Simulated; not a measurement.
## Single-point calculation, with input and output: Co

System: Co (2 atoms in the cell).
Method: DFT, PBE, plane waves, PAW, spin-polarised.

The structure derives from a Materials Project entry. Figures and captions count atoms from 1; the log counts them from 0 in places.

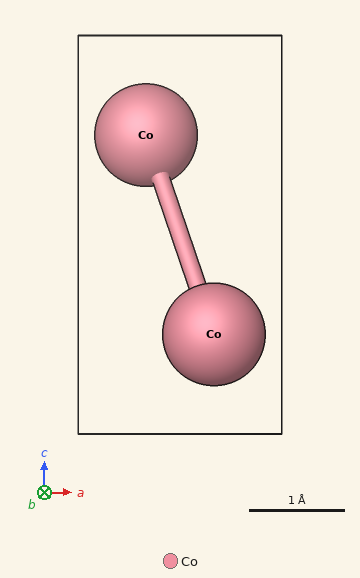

The input geometry (ball-and-stick view of the cell of the calculation, along the b axis).

**Input**
```yaml
crystal:
  lattice:
    - [2.4750934178, 0.0, 0.0]
    - [-1.2375467089, 2.1434937766, 0.0]
    - [0.0, 0.0, 4.1950941955]
  atoms:
    - { symbol: Co, position: [0.6666666944, 0.3333333056, 0.25], spin: 1.84 }
    - { symbol: Co, position: [0.3333333056, 0.6666666944, 0.75], spin: 1.84 }
basis:
  ecutwfc: 420
kpoints:
  mp_grid: { grid: [24, 24, 14] }
hamiltonian:
  xc: pbe
scf:
  occupations: { method: fermi_dirac, width: 0.025 }
output:
  forces: true
  eigenvalues: true
  stress: true
magnetization:
  spin_polarized: true
```

Machine: 1 thread of AMD EPYC (Zen 5), 32 GiB of memory available, shared host.

Launched with:
```bash
dft run input.yaml --threads 1 --pin off --max-ram 2560MiB --backend cpu --events-out ev --progress --plain --runs-dir out
```

**What the program printed**
```
Engine: dft, x86_64-unknown-linux-gnu
Pseudopotentials: kind: paw
Pseudopotential: Co, paw, valence charge 17, recommended cutoff 420 eV (normal), Co.paw
Functional definition: PBE
  parameter kappa = 0.804
  parameter beta = 0.06672455060314922
  exchange = pbe_x(kappa = kappa, mu = beta*pi^2/3)
  correlation = pbe_c(beta = beta)
Crystal: 2 atoms, lattice volume = 22.256 Å³
Basis set: ecut = 420 eV, 405 PW (Γ), exchange–correlation on 36×36×60 points (8 copies of the dense FFT grid, shifted against one another)
Bands: 23, of which v1, the nominal top of the filled ones, is band 17 counted from 1 (16 counted from 0)
Symmetry: 24 space group operations
Space group: P63/mmc (ITA 194), of the structure as read, at distance tolerance 2.8e-5 Å
Magnetic group: BNS 194.263 (UNI 1493), of the structure as read, at distance tolerance 2.8e-5 Å
k-points: 488 of 8064
Non-local potential: Co, projectors of the file, l = 0: 3, l = 1: 2, l = 2: 3, l = 3: 1
PAW form: soft (Blöchl's): semilocal exchange-correlation on the pseudo side does not see the compensation charge
PAW one-centre angular grid: Co, 590 points (default); XC on 64 Gauss nodes
Initial density: superposition of atomic densities (chi_scale 0.1, normalization cell)
Starting moments: Σ|m| = 3.68 μB on 2 of 2 sites
Initial wavefunctions: pseudopotential atomic-orbital guess
Functional: x = pbe(κ = 0.804, μ = 0.2195149727645171), c = pbe(β = 0.06672455060314922)
SCF iter   1: F=—  HF=-10251.669300 eV  |F-HF|=—  |Δ(HF+E_count)|=         —  Δρ=9.87e-2 (↑3.14e-2 ↓9.87e-2)  dr2=2.16e0  dr2_m=2.43e-1  M=3.510 μB ∫|m|=3.657 μB  β_m=0.30  ethr=3.10e-3  ⟨swp⟩=5.0  Hψ=85612  notcnv=0
Mixer restart at iter 1: flushing history
preconditioner: auto → none  [metal: Δε(μ)=0.001 eV  Ē_g=8.954 eV  σ=0.025 eV  W_gap=0.01  n_scr=2 (ndim 8)  ℏωp=33.4 eV  f_vac=0.000  D(μ)=1.72/eV (n_scr^D=22)  sad-step TF]
SCF iter   2: F=—  HF=-10251.013191 eV  |F-HF|=—  |Δ(HF+E_count)|=   6.56e-1  Δρ=4.24e-2 (↑1.88e-2 ↓4.24e-2)  dr2=1.44e-1  dr2_m=1.77e-1  M=3.504 μB ∫|m|=3.701 μB  β_m=0.37  ethr=3.10e-3  ⟨swp⟩=2.6  Hψ=40965  notcnv=0  defer=1186
SCF iter   3: F=—  HF=-10251.603171 eV  |F-HF|=—  |Δ(HF+E_count)|=   5.90e-1  Δρ=1.99e-2 (↑1.99e-2 ↓1.09e-2)  dr2=1.05e-2  dr2_m=4.49e-2  M=3.438 μB ∫|m|=3.686 μB  β_m=0.56  ethr=4.23e-4  ⟨swp⟩=2.1  Hψ=28673  notcnv=0  defer=1188
SCF iter   4: F=—  HF=-10252.134862 eV  |F-HF|=—  |Δ(HF+E_count)|=   5.32e-1  Δρ=1.40e-2 (↑1.40e-2 ↓8.61e-3)  dr2=6.38e-2  dr2_m=2.59e-3  M=3.357 μB ∫|m|=3.655 μB  β_m=0.78  ethr=3.09e-5  ⟨swp⟩=2.7  Hψ=46357  notcnv=0  defer=1188
SCF iter   5: F=—  HF=-10252.267323 eV  |F-HF|=—  |Δ(HF+E_count)|=   1.32e-1  Δρ=1.41e-3 (↑7.02e-4 ↓1.41e-3)  dr2=7.18e-5  dr2_m=1.79e-4  M=3.304 μB ∫|m|=3.630 μB  β_m=0.86  ethr=3.09e-5  ⟨swp⟩=2.9  Hψ=48612  notcnv=0  defer=1116
SCF iter   6: F=—  HF=-10252.269625 eV  |F-HF|=—  |Δ(HF+E_count)|=   2.30e-3  Δρ=3.10e-4 (↑3.10e-4 ↓1.65e-4)  dr2=3.44e-5  dr2_m=3.39e-6  M=3.300 μB ∫|m|=3.633 μB  β_m=0.93  ethr=2.11e-7  ⟨swp⟩=2.1  Hψ=43547  notcnv=0  defer=1060
SCF iter   7: F=—  HF=-10252.269736 eV  |F-HF|=—  |Δ(HF+E_count)|=   1.11e-4  Δρ=4.14e-5 (↑2.35e-5 ↓4.14e-5)  dr2=6.24e-8  dr2_m=2.02e-7  M=3.299 μB ∫|m|=3.634 μB  β_m=0.90  ethr=1.01e-7  ⟨swp⟩=2.4  Hψ=34727  notcnv=0  defer=1060
SCF iter   8: F=—  HF=-10252.269736 eV  |F-HF|=—  |Δ(HF+E_count)|=   2.66e-7  Δρ=4.12e-5 (↑1.82e-5 ↓4.12e-5)  dr2=4.63e-7  dr2_m=3.00e-8  M=3.299 μB ∫|m|=3.634 μB  β_m=0.90  ethr=1.83e-10  ⟨swp⟩=2.3  Hψ=39947  notcnv=0  defer=1060
SCF iter   9: F=—  HF=-10252.269736 eV  |F-HF|=—  |Δ(HF+E_count)|=   2.43e-8  Δρ=6.19e-6 (↑5.14e-6 ↓6.19e-6)  dr2=1.67e-8  dr2_m=7.61e-11  M=3.299 μB ∫|m|=3.634 μB  β_m=0.81  ethr=1.83e-10  ⟨swp⟩=2.0  Hψ=39156  notcnv=0  defer=1060
SCF iter  10: F=-10252.269736 eV  HF=-10252.269736 eV  |F-HF|=5.33e-10  |Δ(HF+E_count)|=   1.45e-9  Δρ=1.59e-6 (↑7.31e-7 ↓1.59e-6)  dr2=6.62e-10  dr2_m=6.22e-11  M=3.299 μB ∫|m|=3.634 μB  ethr=4.92e-11  ⟨swp⟩=4.6  Hψ=76747  notcnv=0
SCF 1 converged in 10 iterations: F = -10252.269736 eV  dr2 = 6.62e-10
  greatest PAW one-centre occupation: 1.001 electrons in one spin orbital (limit 2), on the Co atom at site 1 (counted from 0), in its partial waves of l = 1
```

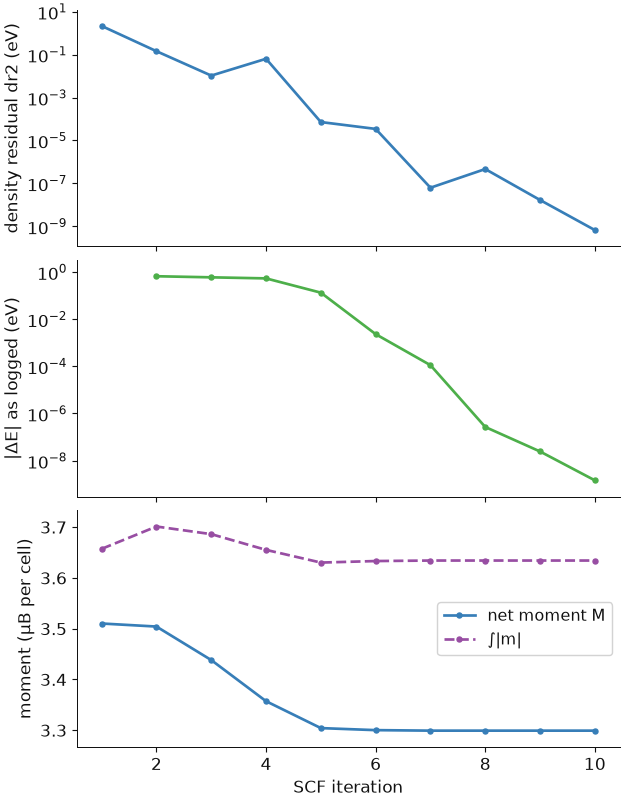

Convergence of the self-consistent field: density residual dr2, size of the energy change and magnetic moment against the SCF iteration. The residual falls unevenly and jumps up by a factor of two or more 2 times on the way down. The net moment goes from 3.5 to 3.3 μB per cell.

```
SCF converged after 10 iterations
Magnetization: 3.2986 μB (18.6493 up, 15.3507 down)
Absolute magnetization: 3.6347 μB (∫|ρ↑−ρ↓|, with the PAW one-centre terms)
Spin contamination: 0.0588 ħ² per cell (⟨S²⟩ above its minimum at these occupations)
Per-site moments (μB) at R_I (Å): [(1.7272433445014312, 1.0209760348533479), (1.727243344501432, 1.0209760348533479)]
Free energy (F): -10252.269736 eV
Harris-Foulkes:  -10252.269736 eV  (|F-HF|=5.33e-10)
Internal energy: -10252.265684 eV  (E = F + TS)
E sigma→0 (E₀):  -10252.267710 eV
Entropy (-TS):   -0.004052 eV (-2.026 meV/atom)
Fermi energy:    18.169532 eV
--- Per-component energies (eV) ---
  E_band       = -505.969051
  E_kinetic    = 905.737517
  E_local      = -5738.816054  (includes V_loc(G=0)·N_el)
  E_nonlocal   = 908.435587
  E_hartree    = 2402.531476
  E_xc         = -317.469265
  E_vxc        = -409.633190  (∫ρ·V_xc dr)
  E_paw        = -3030.201709  (= ΣΔE_a)
  E_vpaw       = -976.753483  (= ΣTr[D̂ρ^β])
  E_aug_tail   = 0.000173  (compensation charges beyond the density's cutoff)
  E_ewald      = -5382.483408
  E_smearing   = -0.004052  (= −TS)
  E_closure    = 0.000000  (closes the sum)
  Σ components = -10252.269736   (vs F -10252.269736, Δ=0.00e0)
--- Forces (eV/Å), atoms counted from 1 ---
  atom   1  Co    -0.00000000    -0.00000000     0.00000000
  atom   2  Co     0.00000000     0.00000000     0.00000000
  max |Σ_I F_I| component: 4.63e-18 eV/Å
--- Stress (GPa, compression-positive) ---
       -0.008470      -0.000000       0.000000
       -0.000000      -0.008470       0.000000
        0.000000       0.000000     -12.705427
  P = ⅓ Tr σ = -4.2408 GPa (-42.408 kbar)
--- Band table (eV; the first three rows and the last of 976) ---
  k-point 0 ↑: bands = ["-77.9402", "-77.8988", "-41.3292", "-41.0656", "-41.0349", "-41.0349", "-41.0015", "-41.0015", "9.2568", "12.9988", "15.3126", "15.5840", "15.5840", "15.8369", "15.8369", "16.3203", "16.3203", "17.2214", "17.2214", "17.4822", "23.5447", "40.3127", "41.5934"]
  k-point 1 ↑: bands = ["-77.9397", "-77.8993", "-41.3260", "-41.0690", "-41.0345", "-41.0345", "-41.0019", "-41.0019", "9.3042", "12.9830", "15.3020", "15.5756", "15.5756", "15.8268", "15.8268", "16.3436", "16.3436", "17.2177", "17.2177", "17.2883", "23.8383", "40.2638", "41.1019"]
  k-point 2 ↑: bands = ["-77.9382", "-77.9009", "-41.3163", "-41.0788", "-41.0333", "-41.0333", "-41.0032", "-41.0032", "9.4454", "12.9281", "15.2717", "15.5554", "15.5554", "15.7978", "15.7978", "16.4078", "16.4078", "16.8120", "17.2056", "17.2056", "24.6205", "39.6124", "40.5034"]
  k-point 487 ↓: bands = ["-75.7678", "-75.7678", "-39.2058", "-39.2058", "-39.1595", "-39.1595", "-39.0265", "-39.0265", "15.6651", "15.6651", "15.7429", "15.7429", "16.4273", "16.4273", "17.9317", "17.9317", "19.2199", "19.2199", "24.5173", "24.5173", "26.0801", "26.0801", "28.1758"]
```

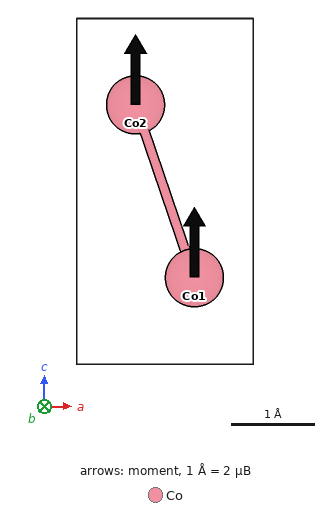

Magnetic moments of the sites as black arrows (ball-and-stick view of the cell of the calculation, along the b axis; atoms are numbered from 1 in the order of the input); small moments hardly show. The run is collinear, so the axis drawn is arbitrary. Site moments: Co1, Co2 (1.73 μB). They are counted near the atoms and needn't add up to the moment of the cell.

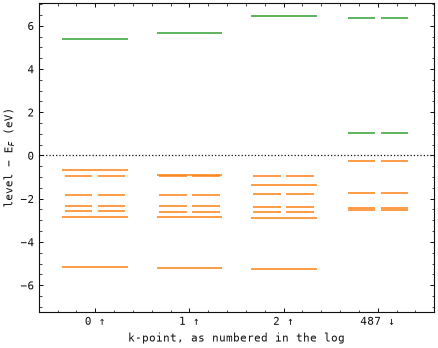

Kohn–Sham levels near the Fermi level (dotted) at the few k-points that the log prints; levels within 0.02 eV of each other stand side by side. The system is metallic on the full mesh.

**Results in brief**

| quantity | value |
| --- | --- |
| outcome | converged |
| space group (tolerance 0.01 Å) | P6₃/mmc (194) |
| electrons treated | 34 |
| free energy | −10252.2697 eV |
| Fermi energy | 18.170 eV |
| gap on the k-point mesh | none (metallic) |
| net moment of the cell | 3.30 μB |
| integrated absolute moment | 3.63 μB |
| pressure | −4.24 GPa |
| largest force (length of the vector) | under 0.001 eV/Å |
| wall time | 10 s |
| peak memory | 0.7 GiB |

Settings chosen away from the usual ones: scf.occupations.method set to fermi_dirac (from gaussian); scf.occupations.width set to 0.025 (from 0.1).
